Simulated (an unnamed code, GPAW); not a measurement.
## Dielectric function and optical constants of ZnH2S2 (model structure)

Wanted: where ZnH2S2 (model structure) starts to absorb, how strongly, and its refractive index. The cell was made here by substitution or stacking, whether or not such a phase is known. It was built so: All Mg replaced by Zn and O replaced by S in the C2/m structure of MgH2O2. The cell is first relaxed with the unnamed code.

Main program and level: GPAW 26.7.0; DFT, revPBE, plane-wave PAW (GPAW data sets), scalar-relativistic, RPA, optical limit.

## (1) Starting point

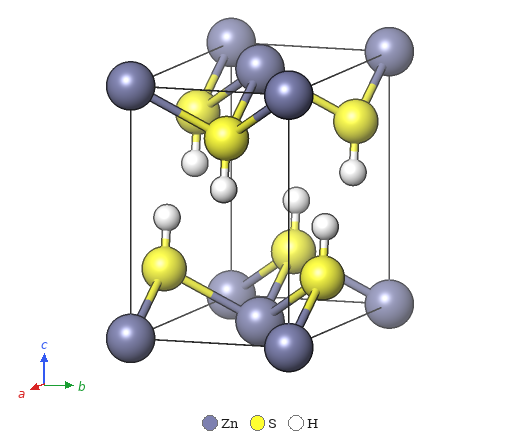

Start, viewed from a free direction; zinc blue, sulfur yellow, hydrogen white. This picture shows the conventional cell, with its axes. Some periodic images of atoms are drawn too.

## (2) Relaxation

Spectra hang on bond lengths, so the cell is first brought to its minimum.

This step: DFT, revPBE, plane-wave PAW, default files, scalar-relativistic, relaxation (unnamed code).

input.yaml reads:

```yaml
crystal:
  lattice:
    - [3.15837862, -1.82349075, 0.0]
    - [3.15837862, 1.82349075, 0.0]
    - [0.0, 0.0, 5.53650716]
  atoms:
    - { symbol: Zn, position: [0.0, 0.0, 0.0] }
    - { symbol: S, position: [0.6667, 0.6667, 0.2187] }
    - { symbol: S, position: [0.3333, 0.3333, 0.7813] }
    - { symbol: H, position: [0.6384, 0.6384, 0.4161] }
    - { symbol: H, position: [0.3616, 0.3616, 0.5839] }
kpoints:
  mp_grid: { grid: [7, 7, 4] }
scf:
  occupations: { method: fermi_dirac, width: 0.05 }
hamiltonian:
  xc: revpbe
output:
  forces: true
  stress: true
relax:
  f_tol: 0.02
  max_steps: 50
  cell: {}
```

On the command line:

```console
$ dft run input.yaml --threads 1 --pin off --max-ram 4096MiB --backend cpu --events-out ev --progress --plain --runs-dir out
```

Numbers of over 12 decimals in the logs are rounded to 6 here.

Log:

```text
Engine: dft, x86_64-unknown-linux-gnu
Pseudopotentials: kind: paw
Pseudopotential: Zn, paw, valence charge 12, recommended cutoff 420 eV (normal), Zn.paw
Pseudopotential: S, paw, valence charge 6, recommended cutoff 420 eV (normal), S.paw
Pseudopotential: H, paw, valence charge 1, recommended cutoff 420 eV (normal), H.paw
Functional definition: revPBE
  parameter kappa = 1.245
  parameter beta = 0.066725
  exchange = pbe_x(kappa = kappa, mu = beta*pi^2/3)
  correlation = pbe_c(beta = beta)
Crystal: 5 atoms, lattice volume = 63.773 Å³
Basis set: ecut = 420 eV, 1231 PW (Γ), exchange–correlation on 50×50×80 points (8 copies of the dense FFT grid, shifted against one another)
Bands: 18, of which v1, the nominal top of the filled ones, is band 13 counted from 1 (12 counted from 0)
Symmetry: 4 space group operations
Space group: C2/m (ITA 12), of the structure as read, at distance tolerance 4.0e-5 Å
k-points: 60 of 196
Non-local potential: Zn, projectors of the file, l = 0: 2, l = 1: 2, l = 2: 3, l = 3: 1
Non-local potential: S, projectors of the file, l = 0: 2, l = 1: 2, l = 2: 2
Non-local potential: H, projectors of the file, l = 0: 2, l = 1: 1
PAW form: soft (Blöchl's): semilocal exchange-correlation on the pseudo side does not see the compensation charge
PAW frozen core: Zn, regenerated for the run's functional, and the local potential with it (the file was generated under x = pbe(κ = 0.804, μ = 0.219515), c = pbe(β = 0.066725))
PAW frozen core: S, regenerated for the run's functional, and the local potential with it (the file was generated under x = pbe(κ = 0.804, μ = 0.219515), c = pbe(β = 0.066725))
PAW one-centre angular grid: Zn, 590 points (default); XC on 64 Gauss nodes
PAW one-centre angular grid: S, 110 points (default); XC on 64 Gauss nodes
PAW one-centre angular grid: H, 110 points (default); XC on 64 Gauss nodes
Initial density: superposition of atomic densities (neutral atoms: chi_scale 0, normalization atom), corrected by the library's trained network
Initial wavefunctions: pseudopotential atomic-orbital guess
Functional: x = revpbe(κ = 1.245, μ = 0.219515), c = pbe(β = 0.066725)
SCF iter   1: F=—  HF=-5162.323286 eV  |F-HF|=—  |Δ(HF+E_count)|=         —  Δρ=2.92e-3  dr2=3.51e-3  ethr=1.77e-3  ⟨swp⟩=5.9  Hψ=6147  notcnv=0
preconditioner: auto → Resta (q_TF=auto, 2.349 Å⁻¹)  ε∞=4.7  [insulator: Δε(μ)=2.979 eV  Ē_g=12.259 eV  σ=0.050 eV  W_gap=1.00  n_scr=22 (ndim 8)  ℏωp=23.7 eV  f_vac=0.027  D(μ)=0.00/eV (n_scr^D=0)  ε∞_Penn≈4.7]
SCF iter   2: F=—  HF=-5162.317127 eV  |F-HF|=—  |Δ(HF+E_count)|=   6.16e-3  Δρ=1.63e-3  dr2=1.08e-3  ethr=1.35e-5  ⟨swp⟩=2.3  Hψ=2110  notcnv=0  defer=1
SCF iter   3: F=—  HF=-5162.317386 eV  |F-HF|=—  |Δ(HF+E_count)|=   2.59e-4  Δρ=3.36e-4  dr2=9.59e-5  ethr=4.14e-6  ⟨swp⟩=2.0  Hψ=1742  notcnv=0  defer=1
SCF iter   4: F=—  HF=-5162.317430 eV  |F-HF|=—  |Δ(HF+E_count)|=   4.34e-5  Δρ=2.38e-4  dr2=2.93e-5  ethr=3.69e-7  ⟨swp⟩=2.0  Hψ=1649  notcnv=0  defer=1
SCF iter   5: F=—  HF=-5162.317439 eV  |F-HF|=—  |Δ(HF+E_count)|=   9.39e-6  Δρ=1.15e-4  dr2=5.98e-6  ethr=1.13e-7  ⟨swp⟩=2.0  Hψ=1665  notcnv=0  defer=1
SCF iter   6: F=—  HF=-5162.317439 eV  |F-HF|=—  |Δ(HF+E_count)|=   4.03e-7  Δρ=5.47e-5  dr2=1.59e-6  ethr=2.30e-8  ⟨swp⟩=2.0  Hψ=1591  notcnv=0  defer=1
SCF iter   7: F=—  HF=-5162.317441 eV  |F-HF|=—  |Δ(HF+E_count)|=   1.16e-6  Δρ=2.24e-5  dr2=2.39e-7  ethr=6.10e-9  ⟨swp⟩=2.0  Hψ=1745  notcnv=0  defer=1
SCF iter   8: F=-5162.317441 eV  HF=-5162.317441 eV  |F-HF|=1.20e-8  |Δ(HF+E_count)|=   3.00e-7  Δρ=3.36e-6  dr2=7.62e-9  ethr=3.85e-10  ⟨swp⟩=5.0  Hψ=4177  notcnv=0
SCF 1 converged in 8 iterations: F = -5162.317441 eV  dr2 = 7.62e-9
  greatest PAW one-centre occupation: 0.989 electrons in one spin orbital (limit 2), on the Zn atom at site 0 (counted from 0), in its partial waves of l = 2
relax step   1: F+E_penalty+E_count = -5162.31744096 eV  Δ(F+E_penalty+E_count) = +0.000e0 eV  max|allowed force component| = 1.156e1 eV/Å  Δτ_max = 0.0000 Å  P = +33.363 GPa  Ω = 63.773 Å³  (8 SCF iters, dr2 threshold 1.00e-7 eV, accepted)
Crystal: 5 atoms, lattice volume = 71.600 Å³
Basis set: ecut = 420 eV, 1411 PW (Γ), exchange–correlation on 50×50×80 points (8 copies of the dense FFT grid, shifted against one another)
Initial density: handed on by an earlier stage of this run
Initial wavefunctions: those handed on with the density
iter 1 solved again at ethr=1.05e-3 eV; its pass at ethr=3.10e-3 eV (dr2=2.74e-1 eV) is discarded
SCF iter   1: F=—  HF=-5164.644413 eV  |F-HF|=—  |Δ(HF+E_count)|=         —  Δρ=2.33e-2  dr2=2.75e-1  ethr=1.05e-3  ⟨swp⟩=1.0  Hψ=8128  notcnv=0
preconditioner: auto → Resta (q_TF=auto, 2.304 Å⁻¹)  ε∞=4.7  [insulator: Δε(μ)=2.942 eV  Ē_g=11.650 eV  σ=0.050 eV  W_gap=1.00  n_scr=22 (ndim 8)  ℏωp=22.4 eV  f_vac=0.074  D(μ)=0.00/eV (n_scr^D=0)  ε∞_Penn≈4.7]
SCF iter   2: F=—  HF=-5164.576217 eV  |F-HF|=—  |Δ(HF+E_count)|=   6.82e-2  Δρ=1.15e-2  dr2=6.45e-2  ethr=1.05e-3  ⟨swp⟩=2.2  Hψ=1523  notcnv=0
SCF iter   3: F=—  HF=-5164.563913 eV  |F-HF|=—  |Δ(HF+E_count)|=   1.23e-2  Δρ=1.42e-3  dr2=3.64e-3  ethr=2.48e-4  ⟨swp⟩=2.1  Hψ=2144  notcnv=0  defer=1
SCF iter   4: F=—  HF=-5164.565366 eV  |F-HF|=—  |Δ(HF+E_count)|=   1.45e-3  Δρ=1.51e-3  dr2=1.16e-3  ethr=1.40e-5  ⟨swp⟩=2.0  Hψ=2165  notcnv=0  defer=8
SCF iter   5: F=—  HF=-5164.565023 eV  |F-HF|=—  |Δ(HF+E_count)|=   3.43e-4  Δρ=4.53e-4  dr2=1.70e-4  ethr=4.48e-6  ⟨swp⟩=2.0  Hψ=1952  notcnv=0  defer=8
SCF iter   6: F=—  HF=-5164.565108 eV  |F-HF|=—  |Δ(HF+E_count)|=   8.51e-5  Δρ=1.65e-4  dr2=2.80e-5  ethr=6.52e-7  ⟨swp⟩=2.0  Hψ=1929  notcnv=0  defer=8
SCF iter   7: F=—  HF=-5164.565164 eV  |F-HF|=—  |Δ(HF+E_count)|=   5.57e-5  Δρ=4.68e-5  dr2=2.52e-6  ethr=1.08e-7  ⟨swp⟩=2.0  Hψ=1758  notcnv=0  defer=8
SCF iter   8: F=-5164.565175 eV  HF=-5164.565174 eV  |F-HF|=4.45e-7  |Δ(HF+E_count)|=   1.06e-5  Δρ=1.27e-5  dr2=2.00e-7  ethr=1.92e-9  ⟨swp⟩=5.5  Hψ=4446  notcnv=0
SCF 2 converged in 8 iterations: F = -5164.565175 eV  dr2 = 2.00e-7
relax step   2: F+E_penalty+E_count = -5164.56517490 eV  Δ(F+E_penalty+E_count) = -2.248e0 eV  max|allowed force component| = 3.990e0 eV/Å  Δτ_max = 0.0683 Å  P = +12.911 GPa  Ω = 71.600 Å³  energy of the carried Pulay correction = -7.539e-3 eV  (8 SCF iters, dr2 threshold 5.00e-7 eV, accepted)
Crystal: 5 atoms, lattice volume = 78.042 Å³
Basis set: ecut = 420 eV, 1533 PW (Γ), exchange–correlation on 50×50×80 points (8 copies of the dense FFT grid, shifted against one another)
iter 1 solved again at ethr=8.14e-4 eV; its pass at ethr=3.10e-3 eV (dr2=2.12e-1 eV) is discarded
[...]
relax step  24: F+E_penalty+E_count = -5165.23741821 eV  Δ(F+E_penalty+E_count) = -2.615e-5 eV  max|allowed force component| = 8.107e-3 eV/Å  Δτ_max = 0.0148 Å  P = -0.034 GPa  Ω = 106.206 Å³  energy of the carried Pulay correction = -4.085e-3 eV  (10 SCF iters, accepted)
relax step  25: F+E_penalty+E_count = -5165.23700561 eV  Δ(F+E_penalty+E_count) = +4.126e-4 eV  max|allowed force component| = 1.191e-2 eV/Å  Δτ_max = 0.0448 Å  P = +0.025 GPa  Ω = 107.234 Å³  energy of the carried Pulay correction = -4.660e-3 eV  (8 SCF iters, dr2 threshold 8.97e-9 eV, accepted)
relax step  26: F+E_penalty+E_count = -5165.23724250 eV  Δ(F+E_penalty+E_count) = -2.369e-4 eV  max|allowed force component| = 1.344e-2 eV/Å  Δτ_max = 0.0141 Å  P = -0.018 GPa  Ω = 106.964 Å³  energy of the carried Pulay correction = -4.506e-3 eV  (7 SCF iters, dr2 threshold 1.02e-8 eV, accepted)
relax step  27: F+E_penalty+E_count = -5165.23742489 eV  Δ(F+E_penalty+E_count) = -1.824e-4 eV  max|allowed force component| = 3.884e-3 eV/Å  Δτ_max = 0.0092 Å  P = -0.009 GPa  Ω = 106.705 Å³  energy of the carried Pulay correction = -4.355e-3 eV  (9 SCF iters, accepted)
relax step  28: F+E_penalty+E_count = -5165.23777657 eV  Δ(F+E_penalty+E_count) = -3.517e-4 eV  max|allowed force component| = 1.106e-2 eV/Å  Δτ_max = 0.0123 Å  P = +0.070 GPa  Ω = 106.074 Å³  energy of the carried Pulay correction = -3.994e-3 eV  (9 SCF iters, rejected (line search))
relax step  29: F+E_penalty+E_count = -5165.23760992 eV  Δ(F+E_penalty+E_count) = -1.850e-4 eV  max|allowed force component| = 6.392e-3 eV/Å  Δτ_max = 0.0076 Å  P = +0.011 GPa  Ω = 106.481 Å³  energy of the carried Pulay correction = -4.227e-3 eV  (9 SCF iters, accepted)
relax step  30: F+E_penalty+E_count = -5165.23807865 eV  Δ(F+E_penalty+E_count) = -4.687e-4 eV  max|allowed force component| = 2.840e-2 eV/Å  Δτ_max = 0.0258 Å  P = +0.078 GPa  Ω = 105.746 Å³  energy of the carried Pulay correction = -3.817e-3 eV  (10 SCF iters, accepted)
relax step  31: F+E_penalty+E_count = -5165.23803082 eV  Δ(F+E_penalty+E_count) = +4.784e-5 eV  max|allowed force component| = 1.470e-2 eV/Å  Δτ_max = 0.0230 Å  P = +0.057 GPa  Ω = 105.980 Å³  energy of the carried Pulay correction = -3.951e-3 eV  (6 SCF iters, dr2 threshold 6.89e-8 eV, accepted)
relax step  32: F+E_penalty+E_count = -5165.23798367 eV  Δ(F+E_penalty+E_count) = +4.714e-5 eV  max|allowed force component| = 8.312e-3 eV/Å  Δτ_max = 0.0009 Å  P = +0.017 GPa  Ω = 106.114 Å³  energy of the carried Pulay correction = -4.032e-3 eV  (5 SCF iters, dr2 threshold 1.58e-8 eV, accepted)
Basis set: ecut = 420 eV, 2089 PW (Γ), exchange–correlation on 54×54×108 points (8 copies of the dense FFT grid, shifted against one another)
iter 1 solved again at ethr=5.57e-7 eV; its pass at ethr=3.10e-3 eV (dr2=1.45e-4 eV) is discarded
SCF iter   1: F=—  HF=-5165.231469 eV  |F-HF|=—  |Δ(HF+E_count)|=         —  Δρ=5.61e-4  dr2=6.91e-5  ethr=5.57e-7  ⟨swp⟩=3.0  Hψ=8780  notcnv=0
preconditioner: auto → Resta (q_TF=auto, 2.158 Å⁻¹)  ε∞=3.9  [insulator: Δε(μ)=2.054 eV  Ē_g=10.718 eV  σ=0.050 eV  W_gap=1.00  n_scr=22 (ndim 8)  ℏωp=18.4 eV  f_vac=0.276  D(μ)=0.00/eV (n_scr^D=0)  ε∞_Penn≈3.9]
SCF iter   2: F=—  HF=-5165.237498 eV  |F-HF|=—  |Δ(HF+E_count)|=   6.03e-3  Δρ=2.98e-4  dr2=1.06e-5  ethr=2.66e-7  ⟨swp⟩=2.9  Hψ=2299  notcnv=0
SCF iter   3: F=—  HF=-5165.240678 eV  |F-HF|=—  |Δ(HF+E_count)|=   3.18e-3  Δρ=1.39e-4  dr2=4.14e-6  ethr=4.07e-8  ⟨swp⟩=3.0  Hψ=2373  notcnv=0
SCF iter   4: F=—  HF=-5165.242054 eV  |F-HF|=—  |Δ(HF+E_count)|=   1.38e-3  Δρ=5.66e-5  dr2=2.49e-6  ethr=1.59e-8  ⟨swp⟩=2.8  Hψ=2286  notcnv=0
SCF iter   5: F=—  HF=-5165.242174 eV  |F-HF|=—  |Δ(HF+E_count)|=   1.19e-4  Δρ=1.62e-5  dr2=5.33e-7  ethr=9.57e-9  ⟨swp⟩=2.0  Hψ=1733  notcnv=0
SCF iter   6: F=—  HF=-5165.242189 eV  |F-HF|=—  |Δ(HF+E_count)|=   1.55e-5  Δρ=4.30e-6  dr2=7.67e-8  ethr=2.05e-9  ⟨swp⟩=2.1  Hψ=1674  notcnv=0
SCF iter   7: F=—  HF=-5165.242190 eV  |F-HF|=—  |Δ(HF+E_count)|=   5.44e-7  Δρ=6.37e-7  dr2=4.68e-10  ethr=2.95e-10  ⟨swp⟩=2.0  Hψ=1667  notcnv=0
SCF iter   8: F=—  HF=-5165.242190 eV  |F-HF|=—  |Δ(HF+E_count)|=  4.13e-10  Δρ=3.44e-7  dr2=5.49e-10  ethr=1.80e-12  ⟨swp⟩=2.1  Hψ=1864  notcnv=0
SCF iter   9: F=—  HF=-5165.242190 eV  |F-HF|=—  |Δ(HF+E_count)|=  8.48e-10  Δρ=1.29e-7  dr2=8.82e-11  ethr=1.80e-12  ⟨swp⟩=2.1  Hψ=1590  notcnv=0
SCF iter  10: F=-5165.242190 eV  HF=-5165.242190 eV  |F-HF|=2.73e-12  |Δ(HF+E_count)|=  3.00e-11  Δρ=2.66e-8  dr2=2.32e-12  ethr=1.00e-12  ⟨swp⟩=4.7  Hψ=3718  notcnv=0
SCF 33 converged in 10 iterations: F = -5165.242190 eV  dr2 = 2.32e-12
relax step  33: F+E_penalty+E_count = -5165.24218955 eV  Δ(F+E_penalty+E_count) = -4.206e-3 eV  max|allowed force component| = 7.638e-3 eV/Å  Δτ_max = 0.0000 Å  P = +0.011 GPa  Ω = 106.114 Å³  stress off target by 4.11e-2 GPa  SCF on the basis re-selected at this cell (its energy is not comparable with the rows above)  (10 SCF iters)
basis re-selected at this cell: Δ(F+E_penalty+E_count) = -4.206e-3 eV, ΔP = -0.006 GPa vs the last step (what re-selecting the basis moved, of the pressure what is left beyond the Pulay correction that the steps carried, after the strain that the cell walked since its last selection, with what the two solves' SCF thresholds leave and, on support functions, any second-order correction that the steps lacked; it is no measure of the basis error at this ecutwfc). The dense FFT grid was sized anew with the basis: this SCF ran on 27×27×54 points, the steps before it on 27×27×50, so part of this shift can come from that change (see relax.cell in the input reference). [rest of the remark cut]
SCF converged after 10 iterations
Free energy (F): -5165.242190 eV
Harris-Foulkes:  -5165.242190 eV  (|F-HF|=2.73e-12)
Internal energy: -5165.242190 eV  (E = F + TS)
E sigma→0 (E₀):  -5165.242190 eV
Fermi energy:    2.611612 eV
--- Per-component energies (eV) ---
  E_band       = -105.302516
  E_kinetic    = 369.398479
  E_local      = -3607.526923  (includes V_loc(G=0)·N_el)
  E_nonlocal   = 677.217367
  E_hartree    = 1558.000098
  E_xc         = -347.777219
  E_vxc        = -246.393579  (∫ρ·V_xc dr)
  E_paw        = -3041.804028  (= ΣΔE_a)
  E_vpaw       = -413.995350  (= ΣTr[D̂ρ^β])
  E_aug_tail   = -0.002793  (compensation charges beyond the density's cutoff)
  E_ewald      = -772.635237
  E_core_change = -0.111933  (= ΣΔE_core)
  E_smearing   = -0.000000  (= −TS)
  E_closure    = 0.000000  (closes the sum)
  Σ components = -5165.242190   (vs F -5165.242190, Δ=0.00e0)
--- Forces (eV/Å), atoms counted from 1 ---
  atom   1  Zn     0.00000000     0.00000000     0.00000000
  atom   2  S      0.00216797     0.00000000    -0.00763818
  atom   3  S     -0.00216797     0.00000000     0.00763818
  atom   4  H     -0.00074766     0.00000000     0.00669248
  atom   5  H      0.00074766    -0.00000000    -0.00669248
  max |Σ_I F_I| component: 4.34e-19 eV/Å
--- Stress (GPa, compression-positive) ---
        0.006660       0.000000      -0.007278
        0.000000      -0.013332      -0.000000
       -0.007278      -0.000000       0.039606
  P = ⅓ Tr σ = 0.0110 GPa (0.110 kbar)
--- Relaxed structure (30 steps of the walk, 28 accepted, 3 SCFs on fresh bases) ---
  F+E_penalty+E_count = -5165.24218955 eV   max|allowed force component| = 7.638e-3 eV/Å   (the final SCF, on the basis selected at the relaxed cell)
  cell:  # Å, volume = 106.1143 Å³
    - [3.538065, -1.918632, -0.047743]
    - [3.538065, 1.918632, -0.047743]
    - [-0.083692, 0, 7.817159]
  atoms:
    - { symbol: Zn, position: [1.3044567327538802e-19, 1.3044567327538802e-19, -1.879947149903266e-19] }
    - { symbol: S, position: [0.665140, 0.665140, 0.154475] }
    - { symbol: S, position: [0.334860, 0.334860, 0.845525] }
    - { symbol: H, position: [0.646994, 0.646994, 0.326571] }
    - { symbol: H, position: [0.353006, 0.353006, 0.673429] }
```

Elapsed: 4.3 min, on 1 thread of Intel Xeon Platinum 8259CL at 2.50GHz (Skylake/Cascade Lake), shared host; peak memory 0.49 GiB.

Relaxation path (22 of 33):

```csv
step,energy less that of the first step (eV),largest force component (eV/Å),pressure (GPa),volume (Å³)
1,0.0000,11.5588,33.36,63.77
3,-2.7880,0.2003,1.98,78.04
4,-2.8292,0.1330,1.51,80.45
6,-2.8615,0.0393,-0.12,86.71
7,-2.8619,0.0088,-0.01,86.77
9*,-2.8963,0.0139,0.34,86.87
10,-2.9035,0.0234,0.22,89.50
12,-2.9110,0.1503,-0.15,95.08
13,-2.9108,0.1046,0.23,98.46
15,-2.9117,0.0209,0.01,98.31
16,-2.9118,0.0015,0.00,98.20
18,-2.9207,0.0060,0.03,98.50
19,-2.9209,0.0605,0.14,101.63
21,-2.9201,0.0581,0.12,105.07
22,-2.9200,0.0396,0.00,105.82
24,-2.9200,0.0081,-0.03,106.21
25,-2.9196,0.0119,0.02,107.23
27,-2.9200,0.0039,-0.01,106.71
28,-2.9203,0.0111,0.07,106.07
30,-2.9206,0.0284,0.08,105.75
31,-2.9206,0.0147,0.06,105.98
33*,-2.9247,0.0076,0.01,106.11
```

Relaxation steps marked * repeat the geometry before them on a plane-wave basis chosen anew for their cell, so energy and pressure can jump there. Other such steps can lie between the rows shown. Relaxation steps 23, 28 were tried and not accepted.

Forces are held to the 4 operations that the run works with; a distortion that breaks them can't arise in this run.

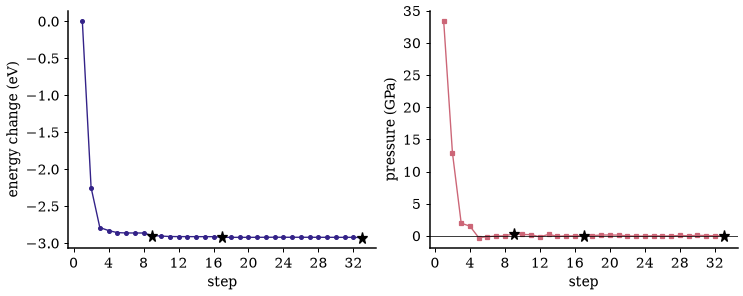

Energy and pressure along the relaxation. Stars mark steps on a basis chosen anew.

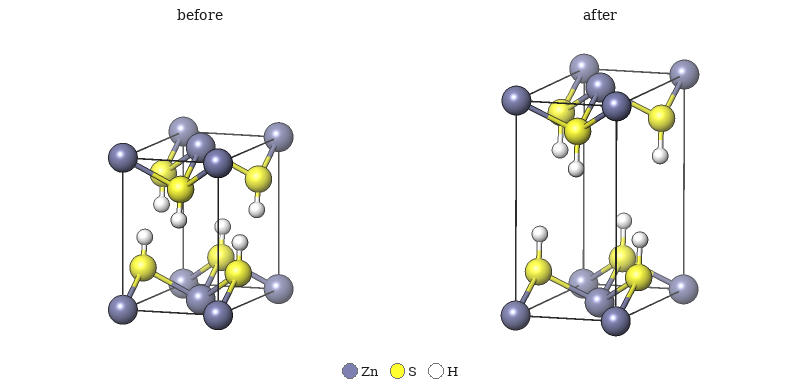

Before and after, at one scale.

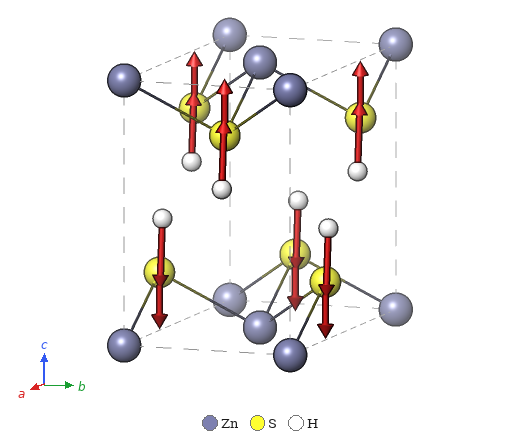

Displacements in the relaxation, exaggerated, measured against the changing cell; the longest in the cell stands for 0.70 Å. Some periodic images of atoms are drawn too.

```csv
cell as run,before,after,change
a (Å),3.647,4.025,+10.4 %
b (Å),3.647,4.025,+10.4 %
c (Å),5.537,7.818,+41.2 %
α (°),90.00,91.22,+1.4 %
β (°),90.00,91.22,+1.4 %
γ (°),60.00,56.94,-5.1 %
volume (Å³/atom),12.75,21.22,+66.4 %
```

The atoms that moved most (Å, as changes of fractional coordinates times the final cell):

```csv
atom,dx,dy,dz,length
H4,0.068,0.000,-0.701,0.704
H5,-0.068,0.000,0.701,0.704
S2,-0.006,0.000,-0.502,0.502
S3,0.006,0.000,0.502,0.502
```

The relaxed structure:

```
Zn S H
1.0
     3.53807   -1.91863   -0.04774
     3.53807    1.91863   -0.04774
    -0.08369    0.00000    7.81716
Zn S H
1 2 2
Cartesian
  0.0000 0.0000 0.0000
  4.6937 0.0000 1.1440
  2.2988 0.0000 6.5776
  4.5509 0.0000 2.4911
  2.4416 0.0000 5.2306
```

The relaxation ends with a largest force component of 0.0076 eV/Å and a pressure of 0.01 GPa.

(Part 1 of 2 ends here.)

[Machine, clock and banner lines and Python warnings are left out of the logs.]

[Logs are printed without paths, hosts, clocks, repeated set-up lines and the standing remarks that a program may print on its own settings, such as how far it seeks lower states.]

[Hosts, paths, dates, database ids (printed as entryN), source tags and the programs' standing remarks are cut or masked in the printed files.]
